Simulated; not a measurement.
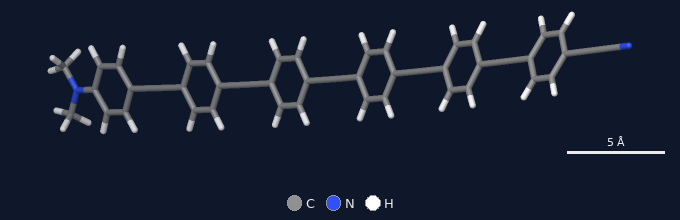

The structure (stick view, seen at a tilt). Bond lengths as drawn: C–C 1.23 to 1.43 Å, C–H 1.10 to 1.11 Å and C–N 1.18 to 1.45 Å.

# C$_{51}$H$_{30}$N$_{2}$: single-point calculation

System: C$_{51}$H$_{30}$N$_{2}$.
Method: RKS PBE0-D4/def2-TZVP.

The geometry comes from this level: PBE-D4/def2-SVP.

Output
```
Functional definition: PBE0
  name "PBE0"
  cite "Adamo & Barone, J. Chem. Phys. 110, 6158 (1999) doi:10.1063/1.478522"
  cite "Perdew, Burke & Ernzerhof, Phys. Rev. Lett. 77, 3865 (1996) doi:10.1103/PhysRevLett.77.3865"
  parent pbe
  parameter a = 0.25
  parameter kappa = 0.804
  parameter beta = 0.06672455060314922
  exchange = (1 - a)*pbe_x(kappa = kappa, mu = beta*pi^2/3) + a*exact_x
  correlation = pbe_c(beta = beta)
these checks for a lower state are left out or cut short: starts
4519 factors; integrals over basis functions are off by at most 4.3e-1 eV
mean field evaluation 1: about -56269.8298 eV, gradient 3.6e2 eV
mean field evaluation 2: about -56296.8986 eV, gradient 2.0e1 eV
mean field evaluation 4: about -56297.3463 eV, gradient 6.2e-1 eV
mean field evaluation 8: about -56297.3477 eV, gradient 2.7e-5 eV
mean field -56297.34773666 eV, -2068.8893696092 hartree, gradient 2.7e-5 eV, S^2 0.000000; 0 other end points of the search recorded, 0 dependent functions left out
reference -56297.34787776 eV, -2068.8893747947 hartree; 175, 175 occupied and 1648, 1648 virtual orbitals, 4519 factors
Total energy: -56299.94295013 eV, -2068.9847419452 hartree
Checks for a lower state left out: starts
```

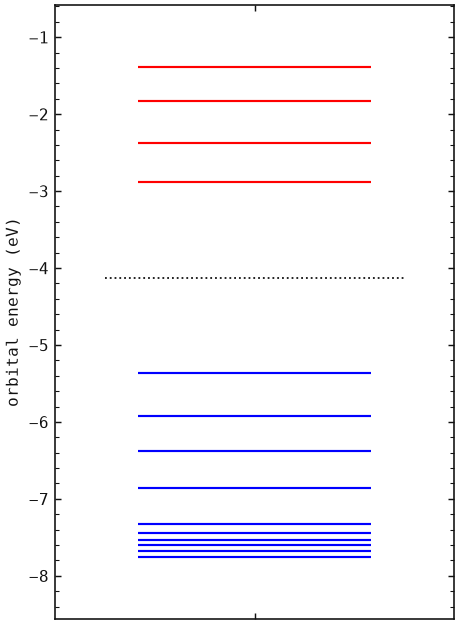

Orbital energies near the frontier; the dotted line parts filled from empty levels, and levels within 0.02 eV of each other stand side by side. Highest filled −5.37 eV, lowest empty −2.88 eV, 2.49 eV apart.

The run was set up as follows.

The input
```yaml
crystal:
  periodic: [false, false, false]
  atoms:
    - {symbol: C, position_ang: [19.688062, -0.831616, -0.628007]}
    - {symbol: N, position_ang: [18.907591, 0.389107, -0.657358]}
    - {symbol: C, position_ang: [19.575939, 1.672053, -0.744550]}
    - {symbol: C, position_ang: [17.530060, 0.329979, -0.602204]}
    - {symbol: C, position_ang: [16.735311, 1.513556, -0.626909]}
    - {symbol: C, position_ang: [15.346022, 1.448630, -0.569912]}
    - {symbol: C, position_ang: [14.661512, 0.206983, -0.487131]}
    - {symbol: C, position_ang: [13.246126, 0.147699, -0.430430]}
    - {symbol: C, position_ang: [12.012815, 0.098993, -0.381211]}
    - {symbol: C, position_ang: [10.597439, 0.048888, -0.325215]}
    - {symbol: C, position_ang: [9.906475, -1.195894, -0.329229]}
    - {symbol: C, position_ang: [8.516264, -1.243197, -0.276345]}
    - {symbol: C, position_ang: [7.746681, -0.048183, -0.214097]}
    - {symbol: C, position_ang: [6.330142, -0.093318, -0.160003]}
    - {symbol: C, position_ang: [5.096698, -0.125842, -0.113870]}
    - {symbol: C, position_ang: [3.680094, -0.153968, -0.061814]}
    - {symbol: C, position_ang: [2.966127, -1.378943, -0.181402]}
    - {symbol: C, position_ang: [1.575110, -1.402963, -0.133857]}
    - {symbol: C, position_ang: [0.830367, -0.203468, 0.038604]}
    - {symbol: C, position_ang: [-0.587071, -0.224164, 0.086315]}
    - {symbol: C, position_ang: [-1.820843, -0.233620, 0.126491]}
    - {symbol: C, position_ang: [-3.238442, -0.234796, 0.170987]}
    - {symbol: C, position_ang: [-3.957557, 0.960059, 0.449744]}
    - {symbol: C, position_ang: [-5.348777, 0.962556, 0.492269]}
    - {symbol: C, position_ang: [-6.087104, -0.228796, 0.253769]}
    - {symbol: C, position_ang: [-7.505243, -0.222351, 0.291773]}
    - {symbol: C, position_ang: [-8.739117, -0.209499, 0.323329]}
    - {symbol: C, position_ang: [-10.156796, -0.188056, 0.358052]}
    - {symbol: C, position_ang: [-10.915008, -1.318605, -0.055793]}
    - {symbol: C, position_ang: [-12.306557, -1.293248, -0.026820]}
    - {symbol: C, position_ang: [-13.004014, -0.137667, 0.421564]}
    - {symbol: C, position_ang: [-14.421981, -0.110094, 0.450968]}
    - {symbol: C, position_ang: [-15.655635, -0.082586, 0.475593]}
    - {symbol: C, position_ang: [-17.072980, -0.048440, 0.502877]}
    - {symbol: C, position_ang: [-17.837405, -1.118580, -0.039519]}
    - {symbol: C, position_ang: [-19.228744, -1.084789, -0.015413]}
    - {symbol: C, position_ang: [-19.913862, 0.022618, 0.554870]}
    - {symbol: C, position_ang: [-21.330548, 0.058501, 0.580287]}
    - {symbol: C, position_ang: [-22.565891, 0.090429, 0.602343]}
    - {symbol: C, position_ang: [-23.933615, 0.125979, 0.626666]}
    - {symbol: N, position_ang: [-25.114224, 0.156777, 0.647639]}
    - {symbol: C, position_ang: [-19.153866, 1.093443, 1.099710]}
    - {symbol: C, position_ang: [-17.762660, 1.057725, 1.072698]}
    - {symbol: C, position_ang: [-12.246727, 0.991649, 0.838916]}
    - {symbol: C, position_ang: [-10.855449, 0.967787, 0.805454]}
    - {symbol: C, position_ang: [-5.368924, -1.423548, -0.025605]}
    - {symbol: C, position_ang: [-3.977287, -1.426905, -0.063971]}
    - {symbol: C, position_ang: [1.543605, 1.021261, 0.161044]}
    - {symbol: C, position_ang: [2.934147, 1.045620, 0.110436]}
    - {symbol: C, position_ang: [8.436074, 1.196597, -0.208596]}
    - {symbol: C, position_ang: [9.825932, 1.244004, -0.264100]}
    - {symbol: C, position_ang: [15.453878, -0.971364, -0.463804]}
    - {symbol: C, position_ang: [16.843798, -0.917077, -0.518241]}
    - {symbol: H, position_ang: [20.762753, -0.581085, -0.682523]}
    - {symbol: H, position_ang: [19.522034, -1.413869, 0.306777]}
    - {symbol: H, position_ang: [19.451804, -1.501842, -1.485467]}
    - {symbol: H, position_ang: [19.352339, 2.322485, 0.131361]}
    - {symbol: H, position_ang: [20.669030, 1.514551, -0.776775]}
    - {symbol: H, position_ang: [19.286710, 2.234838, -1.661073]}
    - {symbol: H, position_ang: [17.211817, 2.499933, -0.691552]}
    - {symbol: H, position_ang: [14.759348, 2.378758, -0.590395]}
    - {symbol: H, position_ang: [10.489222, -2.127497, -0.376077]}
    - {symbol: H, position_ang: [7.996153, -2.212420, -0.281077]}
    - {symbol: H, position_ang: [3.530907, -2.313026, -0.314708]}
    - {symbol: H, position_ang: [1.035158, -2.356271, -0.229269]}
    - {symbol: H, position_ang: [-3.397087, 1.887951, 0.633046]}
    - {symbol: H, position_ang: [-5.893573, 1.892582, 0.709319]}
    - {symbol: H, position_ang: [-10.385573, -2.217420, -0.403779]}
    - {symbol: H, position_ang: [-12.882327, -2.172142, -0.351571]}
    - {symbol: H, position_ang: [-17.313744, -1.977570, -0.483048]}
    - {symbol: H, position_ang: [-19.810736, -1.915915, -0.439028]}
    - {symbol: H, position_ang: [-19.677663, 1.952271, 1.543522]}
    - {symbol: H, position_ang: [-17.180858, 1.889285, 1.495567]}
    - {symbol: H, position_ang: [-12.776039, 1.890070, 1.188390]}
    - {symbol: H, position_ang: [-10.279385, 1.847121, 1.128203]}
    - {symbol: H, position_ang: [-5.929172, -2.351289, -0.210710]}
    - {symbol: H, position_ang: [-3.432404, -2.357115, -0.279629]}
    - {symbol: H, position_ang: [0.978858, 1.955289, 0.295279]}
    - {symbol: H, position_ang: [3.474304, 1.998837, 0.204562]}
    - {symbol: H, position_ang: [7.853199, 2.128192, -0.160880]}
    - {symbol: H, position_ang: [10.346051, 2.213069, -0.260261]}
    - {symbol: H, position_ang: [14.952442, -1.948193, -0.399731]}
    - {symbol: H, position_ang: [17.406511, -1.858892, -0.495449]}
basis:
  gaussian: {orbitals: def2-TZVP, fitting: {mean_field: def2-universal-jkfit}, initial_orbitals: start.molden}
hamiltonian: {xc: pbe0, dispersion: d4}
scf: {omitted_lower_state_checks: [starts]}
output: {orbitals: {seedname: orbitals}}
```

Launch command:
```bash
dft run in.yaml --threads 4 --pin off --events-out ev --progress --plain --max-ram 66560MiB --backend cuda --devices 0, --max-vram 37GiB
```

Key numbers

| quantity | value |
| --- | --- |
| outcome | converged |
| total energy | −56299.9430 eV |
| mean-field energy | −56297.3479 eV |
| dispersion energy | −2.5951 eV |
| SCF solution under orbital rotations | stable |
| HOMO | −5.37 eV |
| LUMO | −2.88 eV |
| hardware | 4 CPU threads and a GPU, shared host |
| wall time | 19 s (CPU time 21 s) |
| peak memory | 1.6 GiB |

Hardware used: one NVIDIA H100 GPU, with 4 threads of AMD EPYC 7R13. The machine and GPU were shared, and the program was a development build.
